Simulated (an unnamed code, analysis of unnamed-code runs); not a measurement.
# Local vibrational mode of the U centre (hydride ion on a halide site) in CsI (PBE)

Subject: U centre (hydride ion on a halide site) in CsI. Wanted: its local vibrational mode, in one set-up (PBE, 54-site cell, measured lattice, 420 eV, k: the single point 1/4 1/4 1/4). The model is a cell of 54 host atoms with 1 I taken out and 1 H put in. The frequencies come from force constants among the defect atom and its neighbours, with the masses of the isotopes named. The measured lattice removes the functional's error in the volume.

**The experiment.** Threefold local mode of H-: 283 cm⁻¹, by infrared absorption (4.2-77 K) (quoted in “Electronic Absorption and Internal and External Vibrational Data of Atomic and Molecular Ions Doped in Alkali Halide Crystals (NSRDS-NBS 52)”, 1974, S. C. Jain, A. V. R. Warrier, S. K. Agarwal, quoting earlier work (1969)).

Method: plane-wave PAW DFT, PBE; relaxation of all atoms of a defect supercell, in the unnamed code.

## 1. The structure

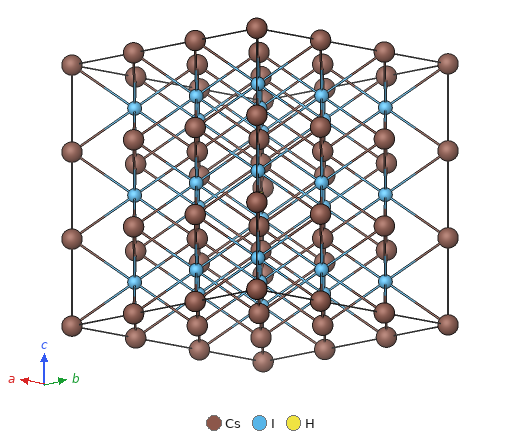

The starting structure, seen from a free direction (caesium brown, iodine blue, hydrogen yellow). H lies hidden behind other atoms in this view. Some periodic images of atoms are drawn too.

The cell holds 54 atoms: 27 Cs, 26 I and 1 H. Its edges and angles: a = 13.700 Å, b = 13.700 Å, c = 13.700 Å, α = 90.0°, β = 90.0°, γ = 90.0°. It derives from CsI (space group Pm-3m). Nearest the centre at fractional (0.500, 0.500, 0.500): H28 at 0.00 Å, Cs27 at 3.95 Å, Cs29 at 3.95 Å, Cs53 at 3.95 Å, Cs47 at 3.95 Å, Cs45 at 3.95 Å, Cs35 at 3.95 Å, Cs33 at 3.95 Å.

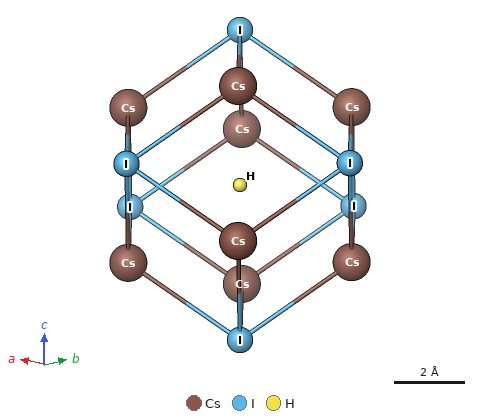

The atoms within 5 Å of the centre.

The host's primitive cell comes from a first run (plane-wave PAW DFT, PBE; relaxation of the host's atoms at the measured cell): vectors of 4.567, 4.567 and 4.567 Å. That is 47.62 Å³ an atom. The supercell is built on it.

## 2. Relaxation, charge 0

Every later number rests on the structure around the defect, so the atoms are relaxed at the host's lattice first.

relax/input.yaml reads:

```yaml
relax:
  f_tol: 0.01
  max_steps: 80
  escape_saddle: false
crystal:
  lattice:
    - [13.7001, 0.0, 0.0]
    - [0.0, 13.7001, 0.0]
    - [0.0, 0.0, 13.7001]
  atoms:
    - { symbol: Cs, position: [0.0, 0.0, 0.0] }
    - { symbol: I, position: [0.166666667, 0.166666667, 0.166666667] }
    - { symbol: Cs, position: [0.0, 0.0, 0.333333333] }
    - { symbol: I, position: [0.166666667, 0.166666667, 0.5] }
    - { symbol: Cs, position: [0.0, 0.0, 0.666666667] }
    - { symbol: I, position: [0.166666667, 0.166666667, 0.833333333] }
    - { symbol: Cs, position: [0.0, 0.333333333, 0.0] }
    - { symbol: I, position: [0.166666667, 0.5, 0.166666667] }
    - { symbol: Cs, position: [0.0, 0.333333333, 0.333333333] }
    - { symbol: I, position: [0.166666667, 0.5, 0.5] }
    - { symbol: Cs, position: [0.0, 0.333333333, 0.666666667] }
    - { symbol: I, position: [0.166666667, 0.5, 0.833333333] }
    - { symbol: Cs, position: [0.0, 0.666666667, 0.0] }
    - { symbol: I, position: [0.166666667, 0.833333333, 0.166666667] }
    - { symbol: Cs, position: [0.0, 0.666666667, 0.333333333] }
    - { symbol: I, position: [0.166666667, 0.833333333, 0.5] }
    - { symbol: Cs, position: [0.0, 0.666666667, 0.666666667] }
    - { symbol: I, position: [0.166666667, 0.833333333, 0.833333333] }
    - { symbol: Cs, position: [0.333333333, 0.0, 0.0] }
    - { symbol: I, position: [0.5, 0.166666667, 0.166666667] }
    - { symbol: Cs, position: [0.333333333, 0.0, 0.333333333] }
    - { symbol: I, position: [0.5, 0.166666667, 0.5] }
    - { symbol: Cs, position: [0.333333333, 0.0, 0.666666667] }
    - { symbol: I, position: [0.5, 0.166666667, 0.833333333] }
    - { symbol: Cs, position: [0.333333333, 0.333333333, 0.0] }
    - { symbol: I, position: [0.5, 0.5, 0.166666667] }
    - { symbol: Cs, position: [0.333333333, 0.333333333, 0.333333333] }
    - { symbol: H, position: [0.5, 0.5, 0.5] }
    - { symbol: Cs, position: [0.333333333, 0.333333333, 0.666666667] }
    - { symbol: I, position: [0.5, 0.5, 0.833333333] }
    - { symbol: Cs, position: [0.333333333, 0.666666667, 0.0] }
    - { symbol: I, position: [0.5, 0.833333333, 0.166666667] }
    - { symbol: Cs, position: [0.333333333, 0.666666667, 0.333333333] }
    - { symbol: I, position: [0.5, 0.833333333, 0.5] }
    - { symbol: Cs, position: [0.333333333, 0.666666667, 0.666666667] }
    - { symbol: I, position: [0.5, 0.833333333, 0.833333333] }
    - { symbol: Cs, position: [0.666666667, 0.0, 0.0] }
    - { symbol: I, position: [0.833333333, 0.166666667, 0.166666667] }
    - { symbol: Cs, position: [0.666666667, 0.0, 0.333333333] }
    - { symbol: I, position: [0.833333333, 0.166666667, 0.5] }
    - { symbol: Cs, position: [0.666666667, 0.0, 0.666666667] }
    - { symbol: I, position: [0.833333333, 0.166666667, 0.833333333] }
    - { symbol: Cs, position: [0.666666667, 0.333333333, 0.0] }
    - { symbol: I, position: [0.833333333, 0.5, 0.166666667] }
    - { symbol: Cs, position: [0.666666667, 0.333333333, 0.333333333] }
    - { symbol: I, position: [0.833333333, 0.5, 0.5] }
    - { symbol: Cs, position: [0.666666667, 0.333333333, 0.666666667] }
    - { symbol: I, position: [0.833333333, 0.5, 0.833333333] }
    - { symbol: Cs, position: [0.666666667, 0.666666667, 0.0] }
    - { symbol: I, position: [0.833333333, 0.833333333, 0.166666667] }
    - { symbol: Cs, position: [0.666666667, 0.666666667, 0.333333333] }
    - { symbol: I, position: [0.833333333, 0.833333333, 0.5] }
    - { symbol: Cs, position: [0.666666667, 0.666666667, 0.666666667] }
    - { symbol: I, position: [0.833333333, 0.833333333, 0.833333333] }
basis:
  ecutwfc: 420
  xc_grid: 2
hamiltonian:
  xc: pbe
kpoints:
  mp_grid: { grid: [1, 1, 1], shift: [0.25, 0.25, 0.25] }
scf:
  occupations: { method: fermi_dirac, width: 0.01 }
  max_iter: 120
output:
  forces: true
checkpoint:
  write: "../relax.run"
  compress: false
  write_wavefunctions: true
  write_every: 100000
```

Command:

```sh
$ dft run input.yaml --threads 32 --pin off --max-ram 84787MiB --backend cuda --events-out ev --progress --plain --runs-dir out --max-vram 78GiB
```

Numbers of over 12 decimals in the logs are rounded to 6 here.

The program printed:

```text
Engine: dft, aarch64-unknown-linux-gnu
[...]
Pseudopotential: Cs, paw, valence charge 9, recommended cutoff 420 eV (normal), Cs.paw
Pseudopotential: I, paw, valence charge 17, recommended cutoff 420 eV (normal), I.paw
Pseudopotential: H, paw, valence charge 1, recommended cutoff 420 eV (normal), H.paw
Functional definition: PBE
[...]
Crystal: 54 atoms, lattice volume = 2571.409 Å³
Basis set: ecut = 420 eV, 50301 PW (Γ), exchange–correlation on 192×192×192 points (8 copies of the dense FFT grid, shifted against one another)
Bands: 412, of which v1, the nominal top of the filled ones, is band 343 counted from 1 (342 counted from 0)
[...]
k-points: 1
[...]
Functional: x = pbe(κ = 0.804, μ = 0.219515), c = pbe(β = 0.066725)
SCF iter   1: F=—  HF=-348541.820278 eV  |Δ(HF+E_count)|=         —  Δρ=1.64e-3  dr2=2.99e-1  Hψ=1782
[...]
SCF iter   1: F=—  HF=-348541.801494 eV  |Δ(HF+E_count)|=         —  Δρ=8.51e-7  dr2=1.94e-8  Hψ=1487
[...]
SCF iter   2: F=-348541.801559 eV  HF=-348541.801559 eV  |Δ(HF+E_count)|=   6.51e-5  Δρ=3.92e-7  dr2=5.07e-9  Hψ=1262
SCF 4 converged in 2 iterations: F = -348541.801559 eV  dr2 = 5.07e-9
[...]
relax step   4: F+E_penalty+E_count = -348541.80155905 eV  Δ(F+E_penalty+E_count) = -3.492e-10 eV  max|allowed force component| = 7.067e-3 eV/Å  Δτ_max = 0.0000 Å  (2 SCF iters, accepted)
[...]
SCF converged after 2 iterations
Free energy (F): -348541.801559 eV
[...]
Fermi energy:    6.607047 eV
--- Per-component energies (eV) ---
[...]
--- Forces (eV/Å), atoms counted from 1 ---
[...]
--- Band table (eV) ---
[...]
--- Relaxed structure (4 steps of the walk, 4 accepted, 0 SCFs on fresh bases) ---
[...]
```

The job ended after 4.8 s (1 × NVIDIA GB200 with 32 threads of Arm Neoverse V2, shared host; peak memory 2 GiB; 14 s of CPU time).

The steps of the relaxation:

```
step  energy less that of the first step (eV)  largest force component (eV/Å)
   1                                   0.0000                          0.0834
   2                                  -0.0492                          0.0461
   3                                  -0.0738                          0.0071
   4                                  -0.0738                          0.0071
```

The atoms that moved most (Å):

```
atom      dx      dy      dz  length
Cs29   0.074   0.074  -0.073   0.127
Cs33   0.074  -0.073   0.074   0.127
Cs45  -0.073   0.074   0.074   0.127
Cs47  -0.074   0.073  -0.074   0.127
Cs35   0.073  -0.074  -0.074   0.127
Cs51  -0.074  -0.074   0.073   0.127
Cs53  -0.073  -0.073  -0.073   0.127
Cs27   0.073   0.073   0.073   0.127
```

Neighbours of H28 at the end:

```
atom  distance (Å)
Cs29         3.828
Cs45         3.828
Cs33         3.828
Cs35         3.828
Cs47         3.828
Cs51         3.828
Cs27         3.828
Cs53         3.828
```

This step gave:

```yaml
free_energy: -348541.8016 eV
```

The relaxation ends 1.4 meV an atom lower, with a largest force component of 0.0071 eV/Å.

## 3. Local vibrational modes

A local mode lives on the defect and the atoms next to it, so only the sites listed in the input are displaced, which costs far fewer SCF runs than the whole cell would.

This step: plane-wave PAW DFT, PBE; finite-displacement force constants among the atoms nearest to a defect, the others at rest.

modes/input.yaml reads:

```yaml
crystal:
  lattice:
    - [13.7001, 0.0, 0.0]
    - [0.0, 13.7001, 0.0]
    - [0.0, 0.0, 13.7001]
  atoms:
    - { symbol: Cs, position: [0.0, 0.0, 0.0] }
    - { symbol: I, position: [0.167640244, 0.167640244, 0.167640244] }
[... 7 atom lines left out ...]
    - { symbol: I, position: [0.167494021, 0.500006993, 0.500006993] }
[... 16 atom lines left out ...]
    - { symbol: Cs, position: [0.338674981, 0.338674981, 0.338674981] }
    - { symbol: H, position: [0.5, 0.5, 0.5] }
    - { symbol: Cs, position: [0.338701306, 0.338701306, 0.661310577] }
[... 3 atom lines left out ...]
    - { symbol: Cs, position: [0.338701306, 0.661310577, 0.338701306] }
    - { symbol: I, position: [0.499993007, 0.832505979, 0.499993007] }
    - { symbol: Cs, position: [0.338689423, 0.661298694, 0.661298694] }
[... 9 atom lines left out ...]
    - { symbol: Cs, position: [0.661310577, 0.338701306, 0.338701306] }
    - { symbol: I, position: [0.832505979, 0.499993007, 0.499993007] }
    - { symbol: Cs, position: [0.661298694, 0.338689423, 0.661298694] }
[... 3 atom lines left out ...]
    - { symbol: Cs, position: [0.661298694, 0.661298694, 0.338689423] }
[... 1 atom line left out ...]
    - { symbol: Cs, position: [0.661325019, 0.661325019, 0.661325019] }
    - { symbol: I, position: [0.832359756, 0.832359756, 0.832359756] }
basis:
  ecutwfc: 420
  xc_grid: 2
hamiltonian:
  xc: pbe
kpoints:
  mp_grid: { grid: [1, 1, 1], shift: [0.25, 0.25, 0.25] }
scf:
  occupations: { method: fermi_dirac, width: 0.01 }
  max_iter: 120
output: {}
checkpoint:
  read: "../relax.run"
phonons:
  supercell: [1, 1, 1]
  displaced_sites: [26, 27, 28, 32, 34, 44, 46, 50, 52]
```

The program printed:

```text
[...]
Crystal: 54 atoms, lattice volume = 2571.409 Å³
Basis set: ecut = 420 eV, 50301 PW (Γ), exchange–correlation on 192×192×192 points (8 copies of the dense FFT grid, shifted against one another)
Bands: 412, of which v1, the nominal top of the filled ones, is band 343 counted from 1 (342 counted from 0)
[...]
k-points: 1
[...]
SCF iter   1: F=—  HF=-348541.801559 eV  |Δ(HF+E_count)|=         —  Δρ=3.94e-7  dr2=5.17e-9  Hψ=1503
[...]
SCF 1 converged in 4 iterations: F = -348541.801559 eV  dr2 = 2.66e-11
[...]
SCF 8 converged in 5 iterations: F = -348541.801558 eV  dr2 = 6.13e-13
SCF converged after 4 iterations
Free energy (F): -348541.801559 eV
[...]
the frequencies, the zero-point energy and the sums are of the block with the acoustic sum rule laid on its rows. Row sums over every site: 6.8e-4 eV/Å² at the most
  transpose residual: 1.1e-5 eV/Å²
  largest component of a force at the reference: 9.3e-4 eV/Å on a named site, 7.1e-3 eV/Å on a site at rest
  frequencies among the named sites at Γ of the cell (cm⁻¹): 11.73 11.87 11.87 24.82 30.31 30.31 30.31 42.22 42.22 43.47 43.48 43.48 46.59 46.59 46.59 51.24 51.24 51.25 51.67 54.78 54.78 54.78 61.69 61.69 218.88 219.06 219.06
  unstable modes among the named sites: 0
  frequencies as built, with no sum rule (cm⁻¹): 11.97 12.11 12.11 24.81 30.30 30.30 30.30 42.23 42.23 43.48 43.49 43.49 46.61 46.61 46.61 51.24 51.24 51.26 51.67 54.78 54.79 54.79 61.69 61.69 219.28 219.46 219.46
  zero-point energy: 0.102657 eV/cell   skipped modes (ω ≤ 0): 0
  not written: the harmonic force-constant file, the file of eigenvectors (these modes' are written with the force constants), the density of states and the dispersion, which are of every site
[...]
[key lines of the parts left out:]
Fermi energy:    6.607025 eV
```

Elapsed: 6.4 s, on 1 × NVIDIA GB200 with 32 threads; peak memory 2.4 GiB.

This step gave:

| Property | Result |
| --- | --- |
| free energy | -348541.8016 eV |

The modes with the largest weight on the probed atoms (the light atom of a pair), for the masses of each isotope. Modes of the displaced atoms (local only where they lie over the host's phonons):

```
isotopes  mode (cm⁻¹)  share of the defect atoms
       H        219.1                      0.961
       H        219.1                      0.961
       H        218.9                      0.961
       D          158                      0.923
       D          158                      0.923
       D        157.9                      0.923
```

## 4. Outcome

```json
{
 "distance from the defect atom to its nearest neighbour": "3.828 Å",
 "threefold local mode of H-": "219 cm⁻¹",
 "threefold local mode of D-": "158 cm⁻¹",
 "time of the whole chain": "13 s on 32 threads and a graphics card"
}
```

Threefold local mode of H-: computed 219 cm⁻¹, measured 283 cm⁻¹; 64 cm⁻¹ (23 %) below the measurement. The ion's well is wide, so the mode is sensitive to the lattice constant, one possible source of the difference. Only the named neighbours move, so modes near the host's band are approximate.

[Logs are printed without paths, hosts, clocks, repeated set-up lines and the standing remarks that a program may print on its own settings, such as how far it seeks lower states.]

[Hosts, paths, dates, database ids (printed as entryN), source tags and the programs' standing remarks are cut or masked in the printed files.]

[For some hosts the program warned that the k-mesh of the response run may be too coarse for force constants and the static dielectric constant; such warnings are not shown here.]
